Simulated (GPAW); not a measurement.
# How the form of the self-energy moves the gap of VBiO4 (Dreyerite)

How much does the gap of VBiO4 (Dreyerite) depend on the approximation to the self-energy?

Main program and level: GPAW 26.7.0; LDA and many-body steps on it, plane waves.

## Step 1: The starting structure

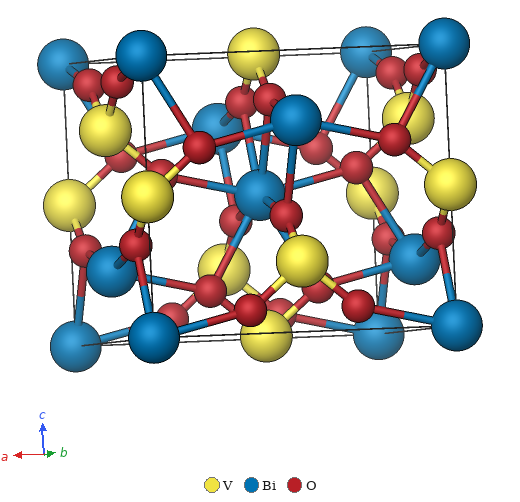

Start, viewed from a free direction; vanadium yellow, bismuth blue, oxygen red. This picture shows the conventional cell, with its axes. Some periodic images of atoms are drawn too.

Structure file:

```cif
data_structure
_symmetry_space_group_name_H-M 'P 1'
_symmetry_Int_Tables_number 1
_cell_length_a 6.1241
_cell_length_b 6.1241
_cell_length_c 6.1241
_cell_angle_alpha 106.796
_cell_angle_beta 106.796
_cell_angle_gamma 114.966
_cell_volume 175.57
loop_
_atom_site_label
_atom_site_type_symbol
_atom_site_fract_x
_atom_site_fract_y
_atom_site_fract_z
_atom_site_occupancy
V1 V 0.50000 0.50000 0.00000 1
V2 V 0.25000 0.75000 0.50000 1
Bi3 Bi 0.75000 0.25000 0.50000 1
Bi4 Bi 0.00000 0.00000 0.00000 1
O5 O 0.15500 0.33300 0.82200 1
O6 O 0.08300 0.76100 0.67800 1
O7 O 0.51100 0.33300 0.17800 1
O8 O 0.08300 0.40500 0.32200 1
O9 O 0.59500 0.91700 0.67800 1
O10 O 0.66700 0.84500 0.17800 1
O11 O 0.23900 0.91700 0.32200 1
O12 O 0.66700 0.48900 0.82200 1
```

The cell and positions come from the Crystallography Open Database and are kept as given unless a step says otherwise. Spin-orbit coupling is left out unless a step names it.

## Step 2: Empty states on the mesh, 4×4×4 mesh, 150 bands

This step: GPAW 26.7.0; DFT, LDA, plane waves, PAW.

The sums over transitions need many empty states on a uniform mesh; this step solves for them.

run.py

```python
import json
import numpy as np
from gpaw.mpi import world
from gpaw import GPAW

calc = GPAW('gs.gpw').fixed_density(kpts={'size': (4, 4, 4), 'gamma': True},
    nbands=175,
    convergence={'bands': 150},
    txt='nscf.txt')
calc.write('full.gpw', mode='all')
res = {}
kpts = calc.get_ibz_k_points()
res['kpts'] = kpts
res['eigenvalues'] = [calc.get_eigenvalues(kpt=k) for k in range(len(kpts))]
res['n_electrons'] = calc.get_number_of_electrons()

if world.rank == 0:
    with open('result.json', 'w') as f:
        json.dump(res, f, default=lambda x: x.tolist())
```

The run is started by

```console
$ mpirun -n 8 gpaw python run.py
```

Numbers of over 12 decimals in the logs are rounded to 6 here.

What it wrote:

```text
Diagonalizing LCAO Hamiltonian
Converting LCAO to pw mode
convergence criteria:
- Maximum integral of absolute [eigenst]ate change: 4e-08 eV^2 / valence electron
maximum number of iterations: 100

SCF iterations
|iter     |     time |      energy | eigst |  dens |
|iter:   1|  |             | +3.57 |       |
|iter:   2|  |             | +2.23 |       |
|iter:   3|  |             | +1.25 |       |
[...]
|iter:  12|  |             | -6.59 |       |
|iter:  13|  |             | -7.08 |       |
|iter:  14|  |             | -7.59c|       |
SCF steps: 14
  __  _  _
 | _ |_)|_||  |
 |__||  | ||/\| - 26.7.0

Input parameters:
  mode=PW(ecut=600.0),
  convergence={'bands': 150},
  gpts=array([35, 35, 35]),
  kpts=MonkhorstPack(size=(4, 4, 4), gamma=True),
  maxiter=100,
  nbands=175,
  occupations=Occupations(name='fermi-dirac', width=0.001, fixmagmom=False),
  parallel={},
  xc=XC(name='LDA')
# Writing to full.gpw (mode='all')
  [... matrices ...]

timing:  # [seconds]
  Total: 0.257  # ━━━━━━━━━━━━━━━━━━━━━━━━━━━━━━━━━━━━━━━━━━━━━━━━━━━━━━━━━━━
```

Wall time 67 s (8 MPI ranks of Intel Xeon Platinum 8259CL at 2.50GHz (Skylake/Cascade Lake), shared host); peak memory 2.9 GiB.

Numbers from this step:

```yaml
gap: 2.841 eV
k_of_the_valence_top: 0.5, 0, 0.5
k_of_the_conduction_bottom: 0.5, 0, 0.5
least_direct_gap: 2.841 eV
k_points_computed: 13
lowest_point_of_the_top_converged_band_above_the_valence_top: 34.89 eV
```

On this mesh the gap is 2.841 eV.

## Step 3: G0W0, Godby-Needs plasmon pole

Now the one-shot GW correction: screening in the RPA, then the self-energy of the levels asked for.

This step: G0W0 with a vertex from the rALDA kernel on LDA, plane waves, PAW.

run.py

```python
import json
import numpy as np
from gpaw.mpi import world
from gpaw.response.g0w0 import G0W0

gw = G0W0('full.gpw',
    filename='gw',
    kpts=[0, 7],
    bands=(50, 54),
    ecut=50,
    nbands=140,
    integrate_gamma='WS',
    ppa=True,
    xc='rALDA',
    fxc_mode=None,
    fxc_modes=['GWP', 'GWS', 'GWG'],
    do_GW_too=True)
gw.calculate()
res = {mode: {k: v for k, v in r.items() if k != 'sigma_eskwn'}
       for mode, r in gw.all_results.items()}

if world.rank == 0:
    with open('result.json', 'w') as f:
        json.dump(res, f, default=lambda x: x.tolist())
```

The run is started by

```console
$ mpirun -n 8 gpaw python run.py
```

What it wrote:

```text
Using integrator: PointIntegrator
FrequencyGridDescriptor(from 0.000+0.000j to 0.000+27.211j eV, 2 points)
Nonperiodic BCs:  [False False False]
Using integrator: PointIntegrator
FrequencyGridDescriptor(from 0.000+0.000j to 0.000+27.211j eV, 2 points)
Nonperiodic BCs:  [False False False]
  ___  _ _ _
 |   || | | |
 | | || | | |
 |__ ||_____|
 |___|

BZ k-points: Symmetries present (total): 8

  [... matrices ...]
64 k-points: 4 x 4 x 4 Monkhorst-Pack grid + [1/8,1/8,1/8]
13 k-points in the irreducible part of the Brillouin zone
       k-points in crystal coordinates                weights
   0:     0.00000000    0.00000000    0.00000000          1/64
   1:     0.25000000   -0.25000000    0.00000000          4/64
   2:     0.25000000   -0.25000000    0.25000000          4/64
   3:     0.25000000    0.00000000    0.00000000          8/64
   4:     0.25000000    0.25000000   -0.25000000          2/64
   5:     0.25000000    0.25000000    0.25000000          2/64
   6:     0.50000000    0.00000000    0.25000000          8/64
   7:     0.50000000    0.00000000    0.50000000          4/64
   8:     0.50000000    0.25000000    0.25000000         16/64
   9:     0.50000000    0.25000000    0.50000000          8/64
          ...
  12:     0.50000000    0.50000000    0.50000000          1/64

Distributing spins, k-points and bands (1 x 2 x 4) over 8 processes
Number of blocks: 1

Quasi particle states:
k-points (IBZ indices): [0, 7]
Band range: (50, 54)
  [... matrices ...]
Computational parameters:
Plane wave cut-off: 50 eV
Number of bands: 140
Coulomb cutoff: None
Broadening: 0.1 eV

fxc modes: GW, GWG, GWP, GWS
Kernel: rALDA
Using Godby-Needs plasmon-pole approximation:
  Fitting energy: i*E0, E0 = 1.000 Hartree
Summing all q:

Calculating screened Coulomb potential
No Coulomb truncation
FrequencyGridDescriptor(from 0.000+0.000j to 0.000+27.211j eV, 2 points)
Removing empty qpoint cache files...

Calculating chi0 body with:
    Ground state adapter containing:
    Number of spins: 1
    Number of kpoints: 64
    Number of irreducible kpoints: 13
    Number of completely occupied states: 52
    Number of partially occupied states: 52
    Occupied states memory: 34.019470 M / cpu

    Linear response parametrization:
    q_c: [0.0, 0.0, 0.0]
    Number of frequency points: 2
    Planewave cutoff: 50.0
    Number of bands: 140
    Number of planewaves: 139
    Broadening (eta): 1e-06
    comm.size: 8
    kncomm.size: 8
    blockcomm.size: 1

    Memory estimate of potentially large arrays:
        chi0_wGG: 0.589630 M / cpu
Integrating chi0 body.

Symmetries of q_c:
    Direct symmetries (Uq -> q): 8
    Indirect symmetries (TUq -> q): 8
In total 16 allowed symmetries.

  [... matrices ...]
13 groups of equivalent kpoints. 79.6875% reduction.

Integral kind: response function
Integrating chi0 head and wings.

Symmetries of q_c:
    Direct symmetries (Uq -> q): 8
    Indirect symmetries (TUq -> q): 8
In total 16 allowed symmetries.

  [... matrices ...]
13 groups of equivalent kpoints. 79.6875% reduction.

Integral kind: response function wings
Calculating rALDA kernel at 50.0 eV cutoff
q point 0 complete
q point 1 complete
q point 2 complete
q point 3 complete
q point 4 complete
q point 5 complete
[...]
q point 10 complete
q point 11 complete
q point 12 complete

Calculating chi0 body with:
[... the further q-points ...]

Results:
f:      Occupation numbers
eps:     KS-eigenvalues [eV]
vxc:     KS vxc [eV]
exx:     Exact exchange [eV]
sigma:   Self-energies [eV]
dsigma:  Self-energy derivatives
Z:       Renormalization factors
qp:      QP-energies [eV]

k-point 0 (0): (0.000, 0.000, 0.000)                GWP
band       f     eps     vxc     exx   sigma  dsigma       Z      qp
                                                                  GWP
  50   1.000   2.328 -20.709 -25.361   5.166  -0.350   0.741   2.708
  51   1.000   2.556 -20.542 -25.467   5.335  -0.355   0.738   2.858
  52   0.000   6.060 -23.893 -15.939  -4.806  -0.350   0.741   8.392
  53   0.000   6.545 -21.190 -14.201  -4.277  -0.299   0.770   8.632
                                                                  GWS
  50   1.000   2.328 -20.709 -25.361   4.729  -0.309   0.764   2.387
  51   1.000   2.556 -20.542 -25.467   4.870  -0.313   0.762   2.514
[...]
GWG
[...]
GW
[...]
k-point 1 (7): (0.500, 0.000, 0.500)                GWP
band       f     eps     vxc     exx   sigma  dsigma       Z      qp
                                                                  GWP
[...]
GWS
[...]
GWG
[...]
GW
[...]
51   1.000   2.707 -21.179 -24.522   3.966  -0.297   0.771   3.186
  52   0.000   5.548 -22.869 -15.303  -4.379  -0.298   0.770   8.003
  53   0.000   6.053 -22.605 -15.177  -4.307  -0.302   0.768   8.451
```

It took 15 min on 8 MPI ranks; peak memory 17 GiB; 1.9 h of CPU time.

This step gave:

```
gap with the vertex in the polarisability    : 4.526 eV
gap with the vertex in the self-energy       : 5.112 eV
gap with the vertex in both                  : 4.846 eV
G0W0 gap on the points computed              : 4.817 eV
least direct G0W0 gap on the computed points : 4.817 eV
Z at the valence top                         : 0.7709
Z at the conduction bottom                   : 0.7703
starting gap on the mesh                     : 2.841 eV
k of the valence top                         : 0.5, 0, 0.5
k of the conduction bottom                   : 0.5, 0, 0.5
```

The gap on the mesh goes from 2.84 eV to 4.82 eV, a correction of +1.98 eV.

## Step 4: G0W0 with rALDA vertex

Changes to run.py since step 3:

```diff
@@ -9,4 +9,4 @@
     bands=(50, 54),
-    ecut=50,
-    nbands=140,
+    ecut=30,
+    nbands=65,
     integrate_gamma='WS',
@@ -14,5 +14,3 @@
     xc='rALDA',
-    fxc_mode=None,
-    fxc_modes=['GWP', 'GWS', 'GWG'],
-    do_GW_too=True)
+    fxc_mode='GWG')
 gw.calculate()
```

The run is started by

```console
$ mpirun -n 8 gpaw python run.py
```

What it wrote:

```text
Using integrator: PointIntegrator
FrequencyGridDescriptor(from 0.000+0.000j to 0.000+27.211j eV, 2 points)
Nonperiodic BCs:  [False False False]
Using integrator: PointIntegrator
FrequencyGridDescriptor(from 0.000+0.000j to 0.000+27.211j eV, 2 points)
Nonperiodic BCs:  [False False False]
  ___  _ _ _
 |   || | | |
 | | || | | |
 |__ ||_____|
 |___|

BZ k-points: Symmetries present (total): 8

  [... matrices ...]
64 k-points: 4 x 4 x 4 Monkhorst-Pack grid + [1/8,1/8,1/8]
13 k-points in the irreducible part of the Brillouin zone
       k-points in crystal coordinates                weights
   0:     0.00000000    0.00000000    0.00000000          1/64
   1:     0.25000000   -0.25000000    0.00000000          4/64
   2:     0.25000000   -0.25000000    0.25000000          4/64
[...]
9:     0.50000000    0.25000000    0.50000000          8/64
          ...
  12:     0.50000000    0.50000000    0.50000000          1/64

Distributing spins, k-points and bands (1 x 2 x 4) over 8 processes
Number of blocks: 1

Quasi particle states:
k-points (IBZ indices): [0, 7]
Band range: (50, 54)
  [... matrices ...]
Computational parameters:
Plane wave cut-off: 30 eV
Number of bands: 65
Coulomb cutoff: None
Broadening: 0.1 eV

fxc modes: GWG
Kernel: rALDA
Using Godby-Needs plasmon-pole approximation:
  Fitting energy: i*E0, E0 = 1.000 Hartree
Summing all q:

Calculating screened Coulomb potential
No Coulomb truncation
FrequencyGridDescriptor(from 0.000+0.000j to 0.000+27.211j eV, 2 points)
Removing empty qpoint cache files...

Calculating chi0 body with:
    Ground state adapter containing:
    Number of spins: 1
    Number of kpoints: 64
    Number of irreducible kpoints: 13
    Number of completely occupied states: 52
    Number of partially occupied states: 52
    Occupied states memory: 34.019470 M / cpu

    Linear response parametrization:
    q_c: [0.0, 0.0, 0.0]
    Number of frequency points: 2
    Planewave cutoff: 30.0
    Number of bands: 65
    Number of planewaves: 71
    Broadening (eta): 1e-06
    comm.size: 8
    kncomm.size: 8
    blockcomm.size: 1

    Memory estimate of potentially large arrays:
        chi0_wGG: 0.153839 M / cpu
Integrating chi0 body.

Symmetries of q_c:
    Direct symmetries (Uq -> q): 8
    Indirect symmetries (TUq -> q): 8
In total 16 allowed symmetries.

  [... matrices ...]
13 groups of equivalent kpoints. 79.6875% reduction.

Integral kind: response function
Integrating chi0 head and wings.

Symmetries of q_c:
    Direct symmetries (Uq -> q): 8
    Indirect symmetries (TUq -> q): 8
In total 16 allowed symmetries.

  [... matrices ...]
13 groups of equivalent kpoints. 79.6875% reduction.

Integral kind: response function wings
Calculating rALDA kernel at 30.0 eV cutoff
q point 0 complete
q point 1 complete
q point 2 complete
[...]
q point 11 complete
q point 12 complete

Calculating chi0 body with:
[... the further q-points ...]

Results:
f:      Occupation numbers
eps:     KS-eigenvalues [eV]
vxc:     KS vxc [eV]
exx:     Exact exchange [eV]
sigma:   Self-energies [eV]
dsigma:  Self-energy derivatives
Z:       Renormalization factors
qp:      QP-energies [eV]

k-point 0 (0): (0.000, 0.000, 0.000)                GWG
band       f     eps     vxc     exx   sigma  dsigma       Z      qp
                                                                  GWG
  50   1.000   2.328 -20.709 -25.361   4.389  -0.372   0.729   2.136
  51   1.000   2.556 -20.542 -25.467   4.439  -0.378   0.726   2.203
  52   0.000   6.060 -23.893 -15.939  -3.871  -0.388   0.720   9.001
[...]
k-point 1 (7): (0.500, 0.000, 0.500)                GWG
band       f     eps     vxc     exx   sigma  dsigma       Z      qp
                                                                  GWG
[...]
52   0.000   5.548 -22.869 -15.303  -3.365  -0.339   0.747   8.685
  53   0.000   6.053 -22.605 -15.177  -3.340  -0.342   0.745   9.100
```

The job ended after 3.3 min (8 MPI ranks; peak memory 9.5 GiB; 27 min of CPU time).

Numbers from this step:

```yaml
quasiparticle_gap_on_the_points_computed: 5.713 eV
least_direct_quasiparticle_gap_on_the_computed_points: 5.713 eV
z_at_the_valence_top: 0.7568
z_at_the_conduction_bottom: 0.7468
starting_gap_on_the_mesh: 2.841 eV
k_of_the_valence_top: 0.5, 0, 0.5
k_of_the_conduction_bottom: 0.5, 0, 0.5
```

Against G0W0 in GPAW (4×4×4 mesh, 140 bands, screening to 50 eV, Godby-Needs plasmon pole), the gap moves by +0.896 eV.

## Step 5: Side by side

Times are wall times on 8 MPI ranks of Intel Xeon Platinum 8259CL at 2.50GHz (Skylake/Cascade Lake), shared host, good to a factor of about two.

```tsv
run	mesh	bands	screening cutoff (eV)	DFT gap (eV)	gap on the mesh (eV)	direct (eV)	time
G0W0, Godby-Needs plasmon pole	4×4×4	140	50	2.841	4.817	4.817	15 min
G0W0 with rALDA vertex	4×4×4	65	30	2.841	5.713	5.713	3.3 min
```

## Step 6: Results

```json
{
  "G0W0, Godby-Needs plasmon pole": "4.817 eV",
  "G0W0 with rALDA vertex": "5.713 eV",
  "known limits": "not at the basis limit; no spin polarisation; no spin-orbit coupling"
}
```

What this shows: G0W0 with rALDA vertex: +0.896 eV against G0W0, Godby-Needs plasmon pole, at other bands or cutoff, so not like for like. With the rALDA kernel as a vertex the gap is 4.53 eV (in the polarisability), 5.11 eV (in the self-energy) and 4.85 eV (in both), against 4.82 eV without. Bands and cutoff are finite, so the gap is not at the basis limit. The miss can reach some tenths of an eV and take either sign; the mesh is an error of its own. These stock PAW sets were not made for GW. In the G0W0 runs levels were corrected at 2 k points alone, so a gap called «on the mesh» is the least over those, and an edge elsewhere would be missed. Mesh or cutoff lie under what a gap needs, so these runs test behaviour and cost; their gaps are not to be quoted. Where an edge is built on 6p states of lead, bismuth or thallium, scalar-relativistic gaps usually stand too wide, by a few tenths to over one eV. The runs have no spin polarisation. For a closed low-spin shell that is the natural state; where a d or f shell is open it is a constraint, and the gap is then not the crystal's own. The many-body steps are scalar-relativistic: spin-orbit coupling is not in them.

[Paths, hosts, dates, memory and timing lines, banners, echoed tables and standing remarks are left out of the program output.]

[Logs are printed without paths, hosts, clocks, repeated set-up lines and the standing remarks that a program may print on its own settings, such as how far it seeks lower states.]

[Runs of the session that timed out or met a known fault of the program may be left out.]

[Hosts, paths, dates, database ids (printed as entryN), source tags and the programs' standing remarks are cut or masked in the printed files.]
